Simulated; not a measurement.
## Single-point calculation of NiSi2

The run: single-point calculation of NiSi2 (Fm-3m, 3 atoms in the cell). Method and program: DFT PBE, scalar-relativistic, plane waves, PAW, spin-polarised.

The structure derives from an entry of the Crystallography Open Database. It belongs to a series of runs on one base structure; here: the base's level on the hybrids' mesh.

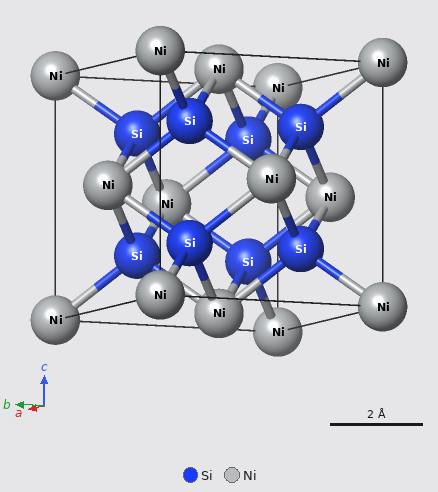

Fig. 1: The input geometry (ball-and-stick view of the cell 4 times as large as that of the calculation, set on its symmetry axes, seen at an oblique angle). An atom can appear more than once, as a periodic image. Near neighbours in the periodic cell (some may lie outside the picture): Si has 4 Ni at 2.34 Å; Ni has 8 Si at 2.34 Å.

### The input
```yaml
crystal:
  lattice:
    - [0.0, 2.6975011173, 2.6975011173]
    - [2.6975011173, 0.0, 2.6975011173]
    - [2.6975011173, 2.6975011173, 0.0]
  atoms:
    - { symbol: Si, position: [0.25, 0.25, 0.25] }
    - { symbol: Si, position: [0.75, 0.75, 0.75] }
    - { symbol: Ni, position: [0.0, 0.0, 0.0], spin: 0.05 }
basis:
  ecutwfc: 420
  ecutrho_ratio: 4
kpoints:
  mp_grid: { grid: [6, 6, 6] }
hamiltonian:
  xc: pbe
scf:
  occupations: { method: gaussian, width: 0.05 }
  lower_state_search: "off"
output:
  forces: true
  stress: true
  eigenvalues: true
  populations: true
  write_density: true
  write_potential: true
  elf: true
  volumetric_format: npy
magnetization:
  spin_polarized: true
checkpoint:
  read: start.run
  write: ck
  compress: false
  write_wavefunctions: false
  write_every: 100000
```

Machine: 4 threads of Arm Neoverse V1, 24 GiB of memory available, shared host.

Launched with:
```bash
dft run input.yaml --threads 4 --pin off --max-ram 8192MiB --backend cpu --events-out ev --progress --plain --runs-dir out
```

### What the program printed
```
Warning: checkpoint.read: spin seed differs: saved 3b11a9144b4a…, current 4d8c0429fa8d…; the loaded state replaces the seed-built initial guess (but the starting_ns of a DFT+U solve that opens without the state's occupation matrices), so the run may converge into the producing seed's basin, or, where the symmetry group that follows from this deck's starting moments and starting_ns does not hold the saved magnetisation, lose that magnetisation at its first build. Where atoms have moved since the state was saved, this difference can also decide whether moments are moved with them. A self-consistent run of this deck without the state starts from its starting moments and, under a DFT+U term, its starting_ns
Engine: dft, aarch64-unknown-linux-gnu
Pseudopotentials: kind: paw
Pseudopotential: Si, paw, valence charge 4, recommended cutoff 420 eV (normal), Si.paw
Pseudopotential: Ni, paw, valence charge 18, recommended cutoff 420 eV (normal), Ni.paw
Functional definition: PBE
  parameter kappa = 0.804
  parameter beta = 0.06672455060314922
  exchange = pbe_x(kappa = kappa, mu = beta*pi^2/3)
  correlation = pbe_c(beta = beta)
Crystal: 3 atoms, lattice volume = 39.257 Å³
Basis set: ecut = 420 eV, 749 PW (Γ), exchange–correlation on 54×54×54 points (8 copies of the dense FFT grid, shifted against one another)
Bands: 18, of which v1, the nominal top of the filled ones, is band 13 counted from 1 (12 counted from 0)
Symmetry: 48 space group operations
Space group: Fm-3m (ITA 225), of the structure as read, at distance tolerance 3.4e-5 Å
Magnetic group: BNS 225.116 (UNI 1618), of the structure as read, at distance tolerance 3.4e-5 Å
k-points: 16 of 216
Non-local potential: Si, projectors of the file, l = 0: 2, l = 1: 2, l = 2: 2
Non-local potential: Ni, projectors of the file, l = 0: 3, l = 1: 2, l = 2: 3, l = 3: 1
PAW form: soft (Blöchl's): semilocal exchange-correlation on the pseudo side does not see the compensation charge
PAW one-centre angular grid: Si, 110 points (default); XC on 64 Gauss nodes
PAW one-centre angular grid: Ni, 590 points (default); XC on 64 Gauss nodes
Initial density: read from a saved state, or passed on in memory by an earlier SCF of this step, an earlier step, the calling program or the single point that the run made first
Stability of the state it starts from, as read at its close in the collinear treatment: not read negative (Ritz values of 1 − χ₀K, real part plus size of imaginary part, from 0.82 to 0.94, by its mixing steps under the symmetry group of the SCF that read it); its run was given moments
Starting moments: Σ|m| = 0.05 μB on 1 of 3 sites; this step starts from the density that it was given
Initial wavefunctions: pseudopotential atomic-orbital guess
Functional: x = pbe(κ = 0.804, μ = 0.2195149727645171), c = pbe(β = 0.06672455060314922)
iter 1 solved again at ethr=5.78e-5 eV; its pass at ethr=3.10e-3 eV (dr2=1.50e-2 eV) is discarded
SCF iter   1: F=—  HF=-7112.384146 eV  |F-HF|=—  |Δ(HF+E_count)|=         —  Δρ=3.61e-3 (↑3.61e-3 ↓3.61e-3)  dr2=1.26e-2  dr2_m=4.19e-12  M=-0.000 μB ∫|m|=0.000 μB  β_m=0.30  ethr=5.78e-5  ⟨swp⟩=1.6  Hψ=3686  notcnv=0
preconditioner: auto → none  [insulator: Δε(μ)=0.310 eV  Ē_g=8.987 eV  σ=0.050 eV  W_gap=0.51  n_scr=14 (ndim 8)  ℏωp=25.1 eV  f_vac=0.002  D(μ)=2.63/eV (n_scr^D=26)  ε∞_Penn≈8.8]
SCF iter   2: F=—  HF=-7112.386868 eV  |F-HF|=—  |Δ(HF+E_count)|=   2.72e-3  Δρ=5.56e-3 (↑5.56e-3 ↓5.56e-3)  dr2=3.47e-2  dr2_m=4.52e-12  M=-0.000 μB ∫|m|=0.000 μB  β_m=0.19  ethr=4.84e-5  ⟨swp⟩=2.1  Hψ=968  notcnv=0  recentre
SCF iter   3: F=—  HF=-7112.383004 eV  |F-HF|=—  |Δ(HF+E_count)|=   3.86e-3  Δρ=8.30e-4 (↑8.30e-4 ↓8.30e-4)  dr2=4.53e-4  dr2_m=2.98e-12  M=-0.000 μB ∫|m|=0.000 μB  β_m=0.41  ethr=4.84e-5  ⟨swp⟩=2.0  Hψ=886  notcnv=0
SCF iter   4: F=—  HF=-7112.382954 eV  |F-HF|=—  |Δ(HF+E_count)|=   4.95e-5  Δρ=3.67e-4 (↑3.66e-4 ↓3.67e-4)  dr2=1.36e-4  dr2_m=6.17e-13  M=-0.000 μB ∫|m|=0.000 μB  β_m=0.47  ethr=1.74e-6  ⟨swp⟩=1.0  Hψ=624  notcnv=0
SCF iter   5: F=—  HF=-7112.382941 eV  |F-HF|=—  |Δ(HF+E_count)|=   1.29e-5  Δρ=2.07e-5 (↑2.07e-5 ↓2.06e-5)  dr2=3.53e-7  dr2_m=1.73e-12  M=-0.000 μB ∫|m|=0.000 μB  β_m=0.65  ethr=5.24e-7  ⟨swp⟩=1.2  Hψ=590  notcnv=0
SCF iter   6: F=—  HF=-7112.382954 eV  |F-HF|=—  |Δ(HF+E_count)|=   1.30e-5  Δρ=7.74e-6 (↑7.74e-6 ↓7.74e-6)  dr2=6.87e-8  dr2_m=4.04e-14  M=-0.000 μB ∫|m|=0.000 μB  β_m=0.73  ethr=3.85e-10  ⟨swp⟩=9.2  Hψ=3995  notcnv=0
SCF iter   7: F=-7112.382954 eV  HF=-7112.382954 eV  |F-HF|=8.44e-10  |Δ(HF+E_count)|=   5.77e-9  Δρ=1.07e-6 (↑1.07e-6 ↓1.07e-6)  dr2=1.05e-9  dr2_m=7.53e-15  M=-0.000 μB ∫|m|=0.000 μB  ethr=2.64e-10  ⟨swp⟩=5.8  Hψ=2939  notcnv=0
WARN: the starting moments were not kept: the SCF closed with an absolute magnetisation of 1.6e-7 μB, where they sum to 0.05 μB in size (1 site). That is at most 0.1 of that sum. Measured as dr2_m measures the in/out step, that magnetisation stands 7.1e-15 eV from none, at or under the dr2_threshold of 1.0e-7 eV: it is no larger than a step whose dr2_m would equal this threshold. The system may hold no moment; this SCF shows only that its start led to no more than that. This SCF took its magnetisation from a saved state (the deck's checkpoint.read, a session's seed or a resume), or from the single point or search that the run made first, and not from the starting moments. Where the run's atoms have moved since that state, how it is taken is a key of its own (checkpoint.density_extrapolation: follow_atoms, where typed, takes the whole of its magnetisation to them with its atoms, but for some exceptions; the density_extrapolation keyword of a session's seed is the same key). To be rid of a resumed run's state, run its deck in a fresh run directory. To be rid of the state of a single point that the run made first, give starting moments in the input or, where a deck that gives them still makes one, type scf.lower_state_search: off. To try another start, run it without that state.
SCF 1 converged in 7 iterations: F = -7112.382954 eV  dr2 = 1.05e-9
  greatest PAW one-centre occupation: 1.000 electrons in one spin orbital (limit 2), on the Ni atom at site 2 (counted from 0), in its partial waves of l = 1
SCF converged after 7 iterations
Magnetization: -0.0000 μB (13.0000 up, 13.0000 down)
Absolute magnetization: 0.0000 μB (∫|ρ↑−ρ↓|, with the PAW one-centre terms)
Spin contamination: 0.0000 ħ² per cell (⟨S²⟩ above its minimum at these occupations)
Per-site moments (μB) at R_I (Å): [(-2.6778757825519114e-8, 0.9636431039064666), (-2.6778757842790424e-8, 0.9636431039064666), (-5.861561945203251e-8, 0.9636431039064666)]
Free energy (F): -7112.382954 eV
Harris-Foulkes:  -7112.382954 eV  (|F-HF|=8.44e-10)
Internal energy: -7112.379545 eV  (E = F + TS)
E sigma→0 (E₀):  -7112.381250 eV
Entropy (-TS):   -0.003409 eV (-1.136 meV/atom)
Fermi energy:    13.444656 eV
--- Per-component energies (eV) ---
  E_band       = -341.751661
  E_kinetic    = 371.154430
  E_local      = -4898.504748  (includes V_loc(G=0)·N_el)
  E_nonlocal   = 679.790876
  E_hartree    = 2119.201282
  E_xc         = -199.632696
  E_vxc        = -208.956708  (∫ρ·V_xc dr)
  E_paw        = -2651.387267  (= ΣΔE_a)
  E_vpaw       = -523.641410  (= ΣTr[D̂ρ^β])
  E_aug_tail   = 0.000476  (compensation charges beyond the density's cutoff)
  E_ewald      = -2533.001899
  E_smearing   = -0.003409  (= −TS)
  E_closure    = -0.000000  (closes the sum)
  Σ components = -7112.382954   (vs F -7112.382954, Δ=0.00e0)
--- Forces (eV/Å), atoms counted from 1 ---
  atom   1  Si    -0.00000000    -0.00000000     0.00000000
  atom   2  Si     0.00000000     0.00000000     0.00000000
  atom   3  Ni    -0.00000000    -0.00000000    -0.00000000
  max |Σ_I F_I| component: 7.40e-17 eV/Å
--- Stress (GPa, compression-positive) ---
        4.868707      -0.000000      -0.000000
       -0.000000       4.868707      -0.000000
       -0.000000       0.000000       4.868707
  P = ⅓ Tr σ = 4.8687 GPa (48.687 kbar)
--- Band table (eV; the first three rows and the last of 32) ---
  k-point 0 ↑: bands = ["-91.2338", "-51.6317", "-51.6317", "-51.6317", "-0.5418", "8.1506", "8.1506", "8.1506", "9.8689", "9.8689", "13.1323", "15.1302", "15.1302", "15.1302", "15.6352", "15.6352", "15.6352", "18.1171"]
  k-point 1 ↑: bands = ["-91.2338", "-51.6320", "-51.6318", "-51.6318", "-0.1293", "7.3440", "8.2751", "8.2751", "9.8060", "9.8060", "11.9729", "13.9197", "13.9197", "14.1145", "16.3288", "16.3288", "17.3666", "17.8097"]
  k-point 2 ↑: bands = ["-91.2338", "-51.6325", "-51.6319", "-51.6319", "1.0763", "5.3486", "8.5019", "8.5019", "9.8455", "9.8455", "10.1978", "12.6205", "12.6205", "14.8741", "15.5005", "15.5005", "16.4216", "20.1501"]
  k-point 15 ↓: bands = ["-91.2338", "-51.6326", "-51.6323", "-51.6321", "3.9115", "5.0685", "5.7833", "7.2789", "9.4203", "9.7478", "9.7874", "10.2067", "10.8402", "14.2024", "16.4639", "17.4386", "20.6114", "21.8168"]
--- Löwdin populations: 3 sites ---
  site symbol       q [e]    m [muB]
     0     Si      4.0737    -0.0000
     1     Si      4.0737    -0.0000
     2     Ni     17.4875    -0.0000
  spilling = 0.014040 (of n_electrons = 26.000000)
```

### File populations.tsv
```
# site	symbol	l	j	q_up	q_dn
# orbitals = lowdin
# n_electrons = 26.000000
# spilling = 0.014040
0	Si	0_3S	-	0.652435	0.652435
0	Si	1_3P	-	1.384422	1.384422
1	Si	0_3S	-	0.652435	0.652435
1	Si	1_3P	-	1.384422	1.384422
2	Ni	0_3S	-	0.991710	0.991710
2	Ni	0_4S	-	0.291742	0.291742
2	Ni	1_3P	-	2.997496	2.997496
2	Ni	2_3D	-	4.462817	4.462817
```

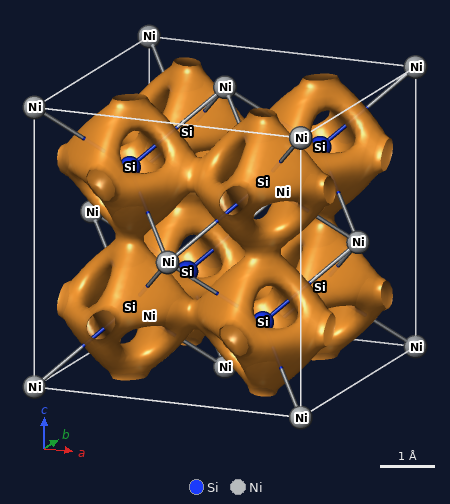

Fig. 2: Isosurface of the electron localisation function at 0.6 (orange), seen slightly off an axis. Core shells and regions of very low density are left out. Sticks mark near contacts. The outline is the cell set on symmetry axes. The ELF exceeds this value in one network that runs through the whole crystal, counted in one cell of 12 atoms. Profiles from the grid: Si–Ni (2.34 Å): the ELF is about 0.50 at the midpoint. Core electrons are frozen (PAW), so the fields are smoothed inside the atomic spheres.

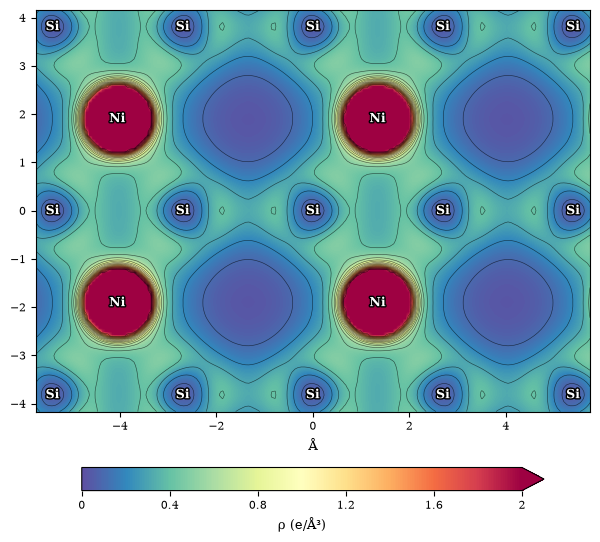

Fig. 3: Valence pseudo-density on the (110) plane of the conventional cell. Atoms in the plane: Si and Ni. Si–Ni (2.34 Å): ρ is about 0.48 e/Å³ halfway. Away from the nuclei the density in this plane falls to 0.03 e/Å³ at its lowest.

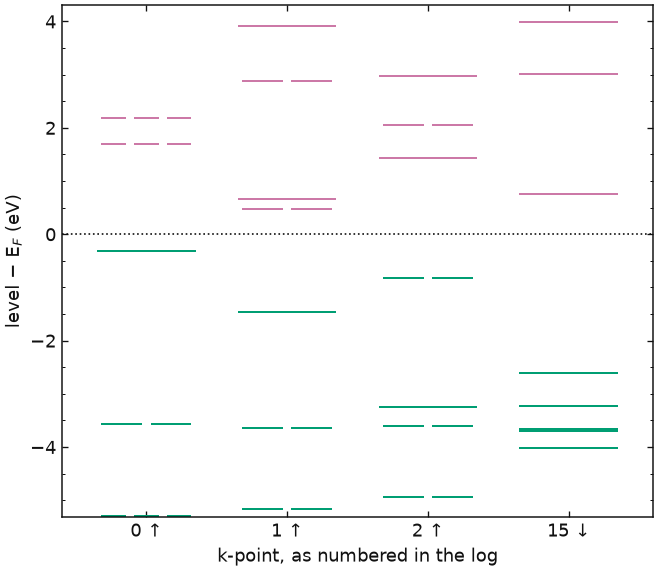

Fig. 4: Kohn–Sham levels near the Fermi level (dotted) at the few k-points that the log prints; levels within 0.02 eV of each other stand side by side. The system is metallic on the full mesh.

### Key numbers

- outcome: converged
- space group (tolerance 0.01 Å): Fm-3m (225)
- electrons treated: 26
- free energy: −7112.3830 eV
- Fermi energy: 13.445 eV
- gap on the k-point mesh: none (metallic)
- net moment of the cell: 0.00 μB
- integrated absolute moment: 0.00 μB
- pressure: 4.87 GPa
- largest force (length of the vector): under 0.001 eV/Å
- wall time: 0.9 s (CPU time 2.5 s)
- peak memory: 0.3 GiB

### Remarks

The program warns: some starting moments were not kept.
